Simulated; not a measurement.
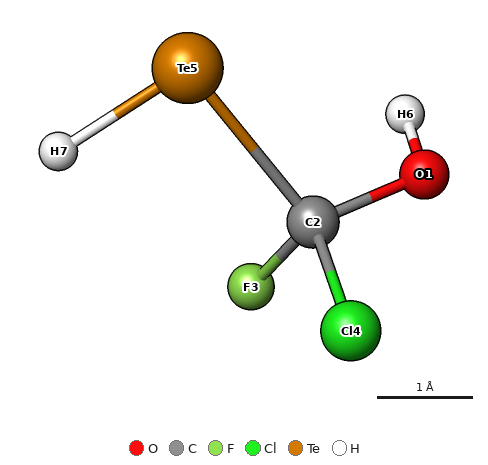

Fig. 1: The structure as given in the input (ball-and-stick view, seen at a tilt; atoms are numbered from 1 in the order of the input).

## CH₂ClFOTe: molecular dynamics (part 1 of 2)

System: CH₂ClFOTe.
Method: RKS BLYP/def2-SVP.

The geometry comes from this level: PBE0-D4/def2-TZVP. Figures and captions count atoms from 1; the log counts them from 0 in places.

## Input file
```yaml
crystal:
  periodic: [false, false, false]
  atoms:
    - {symbol: O, position_ang: [0.103713, -0.482389, 1.461048]}
    - {symbol: C, position_ang: [-0.201152, -0.360535, 0.144560]}
    - {symbol: F, position_ang: [0.645689, -1.106467, -0.612838]}
    - {symbol: Cl, position_ang: [-1.829084, -1.002719, -0.074181]}
    - {symbol: Te, position_ang: [-0.010060, 1.730221, -0.505960]}
    - {symbol: H, position_ang: [0.991909, -0.127720, 1.597323]}
    - {symbol: H, position_ang: [0.360285, 1.281510, -2.055651]}
basis:
  gaussian: {orbitals: def2-SVP}
hamiltonian: {xc: {name: BLYP}}
md: {timestep: 1 fs, n_steps: 30, ensemble: nvt_nose_hoover, temperature: 700, initial_velocities: maxwell_boltzmann, seed: 724}
```

Run on 4 threads of Intel Xeon, 15 GiB of memory available, shared host.

Run as:
```bash
dft run in.yaml --threads 4 --pin off --events-out ev --progress --plain --max-ram 10444MiB
```

## What the program printed
```
Functional definition: BLYP
  name "BLYP"
  cite "Becke, Phys. Rev. A 38, 3098 (1988) doi:10.1103/PhysRevA.38.3098"
  cite "Lee, Yang & Parr, Phys. Rev. B 37, 785 (1988) doi:10.1103/PhysRevB.37.785"
  parameter beta = 0.0042
  parameter a = 0.04918
  parameter b = 0.132
  parameter c = 0.2533
  parameter d = 0.349
  exchange = b88_x(beta = beta)
  correlation = lyp_c(a = a, b = b, c = c, d = d)
1080 factors; their error is unknown
mean field evaluation 1: about -25633.1569 eV, gradient 5.0e1 eV
mean field evaluation 2: about -25613.5447 eV, gradient 1.1e2 eV
mean field evaluation 4: about -25637.3668 eV, gradient 7.8e0 eV
mean field evaluation 8: about -25637.4770 eV, gradient 7.9e-2 eV
mean field evaluation 16: about -25637.4341 eV, gradient 3.3e-5 eV
mean field -25637.43408796 eV, -942.1583250556 hartree, gradient 3.3e-5 eV, S^2 0.000000; 0 other end points of the search recorded, 0 dependent functions left out
the calculation of the forces begins
reference -25637.43437016 eV, -942.1583354263 hartree; 33, 33 occupied and 63, 63 virtual orbitals, 1080 factors
md step     0: t =     0.00 fs  T =   700.0 K  F+E_penalty+E_count = -25637.43408796 eV  E_kin = 0.452410 eV  conserved = -25636.98167796 eV  (27 SCF iters)
these checks for a lower state are left out or cut short: starts, cluster_reference, orbital_swaps, neighbouring_geometries, increment
1080 factors; their error is unknown
mean field -25637.42289747 eV, -942.1579138126 hartree, gradient 1.4e-5 eV, S^2 0.000000; 0 other end points of the search recorded, 0 dependent functions left out
the calculation of the forces begins
reference -25637.42318019 eV, -942.1579242026 hartree; 33, 33 occupied and 63, 63 virtual orbitals, 1080 factors
md step     1: t =     1.00 fs  T =   682.3 K  F+E_penalty+E_count = -25637.42289747 eV  E_kin = 0.440991 eV  conserved = -25636.98190701 eV  (30 SCF iters)
[... from here on the SCF iterations and repeated set-up lines of each step are left out, up to the last step ...]
md step     2: t =     2.00 fs  T =   629.4 K  F+E_penalty+E_count = -25637.38899060 eV  E_kin = 0.406800 eV  conserved = -25636.98219351 eV  (29 SCF iters)
md step     3: t =     3.00 fs  T =   539.9 K  F+E_penalty+E_count = -25637.33015704 eV  E_kin = 0.348949 eV  conserved = -25636.98122141 eV  (30 SCF iters)
md step     4: t =     4.00 fs  T =   436.0 K  F+E_penalty+E_count = -25637.26156583 eV  E_kin = 0.281799 eV  conserved = -25636.97980398 eV  (29 SCF iters)
md step     5: t =     5.00 fs  T =   349.0 K  F+E_penalty+E_count = -25637.20470494 eV  E_kin = 0.225529 eV  conserved = -25636.97924960 eV  (30 SCF iters)
md step     6: t =     6.00 fs  T =   291.6 K  F+E_penalty+E_count = -25637.16807935 eV  E_kin = 0.188444 eV  conserved = -25636.97976034 eV  (30 SCF iters)
md step     7: t =     7.00 fs  T =   254.9 K  F+E_penalty+E_count = -25637.14468951 eV  E_kin = 0.164765 eV  conserved = -25636.98011414 eV  (30 SCF iters)
md step     8: t =     8.00 fs  T =   235.1 K  F+E_penalty+E_count = -25637.13078800 eV  E_kin = 0.151975 eV  conserved = -25636.97908019 eV  (30 SCF iters)
md step     9: t =     9.00 fs  T =   252.7 K  F+E_penalty+E_count = -25637.14135088 eV  E_kin = 0.163346 eV  conserved = -25636.97837008 eV  (30 SCF iters)
md step    10: t =    10.00 fs  T =   318.1 K  F+E_penalty+E_count = -25637.18506340 eV  E_kin = 0.205575 eV  conserved = -25636.97999233 eV  (30 SCF iters)
md step    11: t =    11.00 fs  T =   399.4 K  F+E_penalty+E_count = -25637.23900714 eV  E_kin = 0.258113 eV  conserved = -25636.98159841 eV  (29 SCF iters)
md step    12: t =    12.00 fs  T =   462.8 K  F+E_penalty+E_count = -25637.27960252 eV  E_kin = 0.299133 eV  conserved = -25636.98143853 eV  (30 SCF iters)
md step    13: t =    13.00 fs  T =   508.9 K  F+E_penalty+E_count = -25637.30836054 eV  E_kin = 0.328912 eV  conserved = -25636.98073659 eV  (30 SCF iters)
md step    14: t =    14.00 fs  T =   552.0 K  F+E_penalty+E_count = -25637.33591594 eV  E_kin = 0.356780 eV  conserved = -25636.98079284 eV  (30 SCF iters)
md step    15: t =    15.00 fs  T =   591.1 K  F+E_penalty+E_count = -25637.36164382 eV  E_kin = 0.381998 eV  conserved = -25636.98171479 eV  (30 SCF iters)
md step    16: t =    16.00 fs  T =   605.9 K  F+E_penalty+E_count = -25637.37157788 eV  E_kin = 0.391598 eV  conserved = -25636.98249387 eV  (30 SCF iters)
md step    17: t =    17.00 fs  T =   580.8 K  F+E_penalty+E_count = -25637.35426574 eV  E_kin = 0.375372 eV  conserved = -25636.98186066 eV  (30 SCF iters)
md step    18: t =    18.00 fs  T =   529.2 K  F+E_penalty+E_count = -25637.31896643 eV  E_kin = 0.342006 eV  conserved = -25636.98036410 eV  (29 SCF iters)
md step    19: t =    19.00 fs  T =   481.2 K  F+E_penalty+E_count = -25637.28716535 eV  E_kin = 0.310987 eV  conserved = -25636.97999629 eV  (30 SCF iters)
md step    20: t =    20.00 fs  T =   447.5 K  F+E_penalty+E_count = -25637.26549808 eV  E_kin = 0.289225 eV  conserved = -25636.98049046 eV  (30 SCF iters)
md step    21: t =    21.00 fs  T =   421.3 K  F+E_penalty+E_count = -25637.24800648 eV  E_kin = 0.272287 eV  conserved = -25636.98033218 eV  (29 SCF iters)
md step    22: t =    22.00 fs  T =   405.6 K  F+E_penalty+E_count = -25637.23676333 eV  E_kin = 0.262113 eV  conserved = -25636.97966088 eV  (30 SCF iters)
md step    23: t =    23.00 fs  T =   413.7 K  F+E_penalty+E_count = -25637.24139887 eV  E_kin = 0.267371 eV  conserved = -25636.97945555 eV  (29 SCF iters)
md step    24: t =    24.00 fs  T =   449.6 K  F+E_penalty+E_count = -25637.26483397 eV  E_kin = 0.290572 eV  conserved = -25636.98015325 eV  (30 SCF iters)
md step    25: t =    25.00 fs  T =   497.3 K  F+E_penalty+E_count = -25637.29622279 eV  E_kin = 0.321379 eV  conserved = -25636.98126718 eV  (30 SCF iters)
md step    26: t =    26.00 fs  T =   531.7 K  F+E_penalty+E_count = -25637.31833031 eV  E_kin = 0.343634 eV  conserved = -25636.98171727 eV  (30 SCF iters)
md step    27: t =    27.00 fs  T =   540.8 K  F+E_penalty+E_count = -25637.32310870 eV  E_kin = 0.349503 eV  conserved = -25636.98126892 eV  (30 SCF iters)
md step    28: t =    28.00 fs  T =   529.0 K  F+E_penalty+E_count = -25637.31473430 eV  E_kin = 0.341908 eV  conserved = -25636.98114828 eV  (29 SCF iters)
md step    29: t =    29.00 fs  T =   497.7 K  F+E_penalty+E_count = -25637.29419872 eV  E_kin = 0.321683 eV  conserved = -25636.98148716 eV  (30 SCF iters)
these checks for a lower state are left out or cut short: starts, cluster_reference, orbital_swaps, neighbouring_geometries, increment
1080 factors; their error is unknown
mean field -25637.25779902 eV, -942.1518465565 hartree, gradient 1.4e-5 eV, S^2 0.000000; 0 other end points of the search recorded, 0 dependent functions left out
the calculation of the forces begins
reference -25637.25808761 eV, -942.1518571620 hartree; 33, 33 occupied and 63, 63 virtual orbitals, 1080 factors
1080 factors; their error is unknown
mean field evaluation 256: about -25637.3006 eV, gradient 1.1e-1 eV
mean field -25637.25779902 eV, -942.1518465565 hartree, gradient 1.4e-5 eV, S^2 0.000000; 1 other end points of the search recorded, 0 dependent functions left out
the calculation of the forces begins
reference -25637.25808761 eV, -942.1518571620 hartree; 33, 33 occupied and 63, 63 virtual orbitals, 1080 factors
md step    30: t =    30.00 fs  T =   443.1 K  F+E_penalty+E_count = -25637.25779902 eV  E_kin = 0.286358 eV  conserved = -25636.98102740 eV  (30 SCF iters)
```

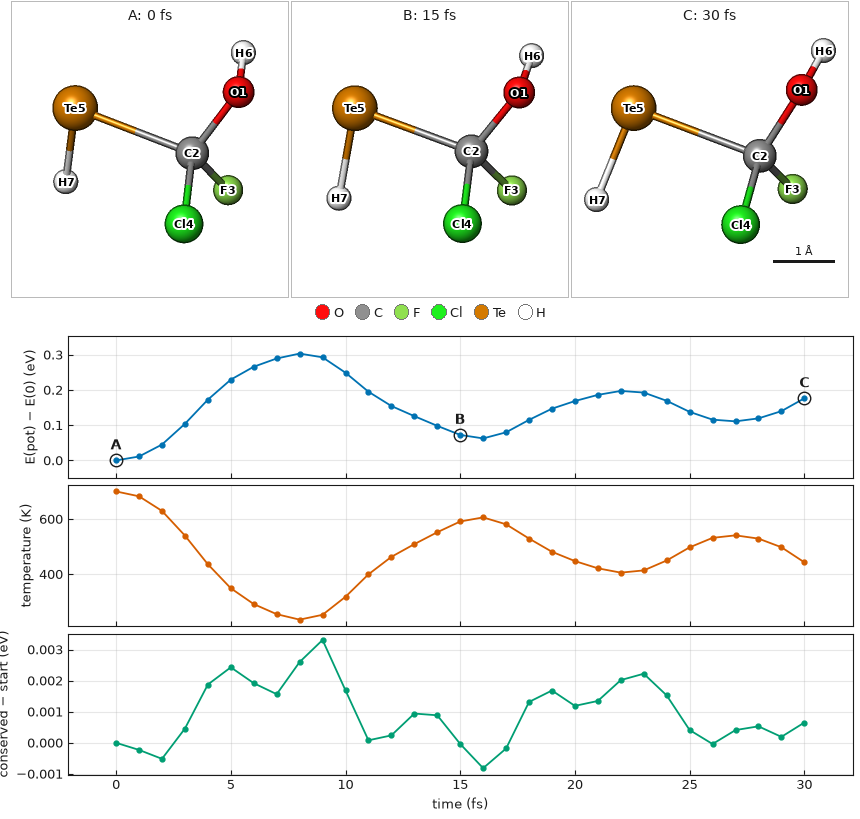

Fig. 2: Frames of the molecular dynamics (ball-and-stick, seen at a tilt) above the curves, on which the letters mark them. The trajectory kept here has 31 frames over 30 fs. The temperature starts at 700 K, ranges from 235 to 700 K and averages 498 K over the second half. The potential energy ends 0.176 eV above its first value. The conserved quantity stays within 0.0041 eV. After an unweighted best fit of the last frame on the first, the root-mean-square displacement is 0.32 Å, and H7 has moved furthest (0.57 Å).

```
Total energy: -25637.25808761 eV, -942.1518571620 hartree
Atom 0 at     0.125878    -0.506765     1.519095 Å, force    -0.500944    -0.656179    -0.162015 eV/Å
Atom 1 at    -0.142824    -0.490734     0.154541 Å, force     0.219129     2.151578     0.920800 eV/Å
Atom 2 at     0.759091    -1.157235    -0.591635 Å, force    -0.179658    -0.811996     0.036635 eV/Å
Atom 3 at    -1.880806    -0.971522    -0.094070 Å, force     0.523314    -0.620733     0.067611 eV/Å
Atom 4 at    -0.013800     1.745238    -0.513618 Å, force     0.211130     0.064900     0.336529 eV/Å
Atom 5 at     1.061926    -0.391933     1.813753 Å, force    -0.201523    -0.028164    -0.879917 eV/Å
Atom 6 at    -0.601551     1.442719    -2.043129 Å, force    -0.071448    -0.099406    -0.319644 eV/Å
Dipole moment:     0.302381    -0.002517     0.170241 e Å
```

## Trajectory as extended XYZ (Å, eV, eV/Å), 31 frames, from step=0 to step=30
```
7
Properties=species:S:1:pos:R:3:forces:R:3 step=0 time_fs=0.0 energy=-25637.43409 temperature=700.0
O     0.1037   -0.4824    1.4610   -0.5144  -0.2479   0.7436
C    -0.2012   -0.3605    0.1446    0.0531  -0.1416   0.1346
F     0.6457   -1.1065   -0.6128    0.6349  -0.4708  -0.5839
Cl   -1.8291   -1.0027   -0.0742   -0.9998  -0.3790  -0.1157
Te   -0.0101    1.7302   -0.5060    0.0122   1.0875   0.1843
H     0.9919   -0.1277    1.5973    0.7011   0.2680   0.1123
H     0.3603    1.2815   -2.0557    0.1128  -0.1161  -0.4751
7
Properties=species:S:1:pos:R:3:forces:R:3 step=1 time_fs=1.0 energy=-25637.42290 temperature=682.3
O     0.1048   -0.4827    1.4552   -0.6442  -0.2664   1.0539
C    -0.2082   -0.3504    0.1452    0.6614  -0.4630   0.0080
F     0.6528   -1.1116   -0.6129    0.3144  -0.1781  -0.4354
Cl   -1.8289   -1.0007   -0.0741   -1.0174  -0.3729  -0.1204
Te   -0.0104    1.7298   -0.5056    0.0577   1.0833   0.0202
H     0.9934   -0.1493    1.6471    0.5521   0.2603  -0.1630
H     0.3252    1.2628   -2.0655    0.0760  -0.0632  -0.3634
7
Properties=species:S:1:pos:R:3:forces:R:3 step=2 time_fs=2.0 energy=-25637.38899 temperature=629.4
O     0.1056   -0.4831    1.4499   -0.3813  -0.1503   1.4413
C    -0.2148   -0.3407    0.1459    1.1960  -0.7627  -0.0864
F     0.6601   -1.1169   -0.6132    0.0318   0.0807  -0.3157
Cl   -1.8290   -0.9988   -0.0740   -1.0287  -0.3663  -0.1260
Te   -0.0107    1.7295   -0.5053    0.1096   1.0572  -0.2085
H     1.0002   -0.1683    1.6953    0.0398   0.1287  -0.5181
H     0.2909    1.2435   -2.0788    0.0327   0.0127  -0.1867
7
Properties=species:S:1:pos:R:3:forces:R:3 step=3 time_fs=3.0 energy=-25637.33016 temperature=539.9
O     0.1061   -0.4836    1.4455   -0.0478  -0.0272   1.8295
C    -0.2204   -0.3315    0.1466    1.6315  -1.0400  -0.1496
F     0.6674   -1.1222   -0.6137   -0.2088   0.3029  -0.2197
Cl   -1.8294   -0.9969   -0.0739   -1.0286  -0.3569  -0.1328
Te   -0.0110    1.7293   -0.5050    0.1574   1.0182  -0.4626
H     1.0074   -0.1861    1.7385   -0.4973   0.0030  -0.8830
H     0.2569    1.2244   -2.0939   -0.0063   0.1000   0.0182
7
Properties=species:S:1:pos:R:3:forces:R:3 step=4 time_fs=4.0 energy=-25637.26157 temperature=436.0
O     0.1065   -0.4841    1.4423    0.0956   0.0243   2.1004
C    -0.2247   -0.3232    0.1471    1.9575  -1.2967  -0.1786
F     0.6746   -1.1272   -0.6143   -0.4081   0.4901  -0.1397
Cl   -1.8301   -0.9952   -0.0739   -1.0124  -0.3429  -0.1412
Te   -0.0113    1.7291   -0.5047    0.1943   0.9761  -0.7043
H     1.0099   -0.2039    1.7733   -0.7925  -0.0374  -1.1527
H     0.2228    1.2061   -2.1089   -0.0343   0.1865   0.2159
7
Properties=species:S:1:pos:R:3:forces:R:3 step=5 time_fs=5.0 energy=-25637.20471 temperature=349.0
O     0.1071   -0.4846    1.4403   -0.0643  -0.0130   2.1695
C    -0.2274   -0.3160    0.1474    2.1740  -1.5347  -0.1723
F     0.6815   -1.1321   -0.6149   -0.5697   0.6459  -0.0684
Cl   -1.8311   -0.9936   -0.0740   -0.9770  -0.3229  -0.1517
Te   -0.0115    1.7290   -0.5044    0.2179   0.9387  -0.9053
H     1.0047   -0.2220    1.7971   -0.7325   0.0241  -1.2517
H     0.1884    1.1897   -2.1217   -0.0484   0.2619   0.3799
7
Properties=species:S:1:pos:R:3:forces:R:3 step=6 time_fs=6.0 energy=-25637.16808 temperature=291.6
O     0.1076   -0.4852    1.4396   -0.5453  -0.1277   2.0053
C    -0.2284   -0.3099    0.1476    2.2873  -1.7527  -0.1377
F     0.6882   -1.1366   -0.6156   -0.6980   0.7739  -0.0004
Cl   -1.8323   -0.9920   -0.0740   -0.9217  -0.2968  -0.1638
Te   -0.0118    1.7290   -0.5043    0.2289   0.9105  -1.0479
H     0.9925   -0.2399    1.8089   -0.3016   0.1733  -1.1485
H     0.1535    1.1758   -2.1310   -0.0495   0.3195   0.4931
7
Properties=species:S:1:pos:R:3:forces:R:3 step=7 time_fs=7.0 energy=-25637.14469 temperature=254.9
O     0.1077   -0.4858    1.4401   -1.2656  -0.2880   1.6505
C    -0.2275   -0.3053    0.1478    2.3065  -1.9449  -0.0906
F     0.6946   -1.1407   -0.6163   -0.7969   0.8768   0.0666
Cl   -1.8337   -0.9905   -0.0741   -0.8476  -0.2657  -0.1762
Te   -0.0120    1.7291   -0.5042    0.2296   0.8937  -1.1235
H     0.9775   -0.2562    1.8097    0.4142   0.3728  -0.8737
H     0.1181    1.1649   -2.1355   -0.0402   0.3552   0.5468
7
Properties=species:S:1:pos:R:3:forces:R:3 step=8 time_fs=8.0 energy=-25637.13079 temperature=235.1
O     0.1071   -0.4865    1.4416   -1.9509  -0.4245   1.2603
C    -0.2248   -0.3023    0.1478    2.2415  -2.1008  -0.0532
F     0.7005   -1.1443   -0.6170   -0.8691   0.9558   0.1327
Cl   -1.8354   -0.9891   -0.0743   -0.7582  -0.2318  -0.1872
Te   -0.0123    1.7292   -0.5042    0.2230   0.8883  -1.1290
H     0.9664   -0.2689    1.8021    1.1376   0.5456  -0.5607
H     0.0824    1.1574   -2.1347   -0.0238   0.3673   0.5371
```

The run behind this (7 atoms in its input) took 14 s of wall time on 4 threads of Intel Xeon 6975P-C. The machine was shared, so the time is rough. The program was a development build.
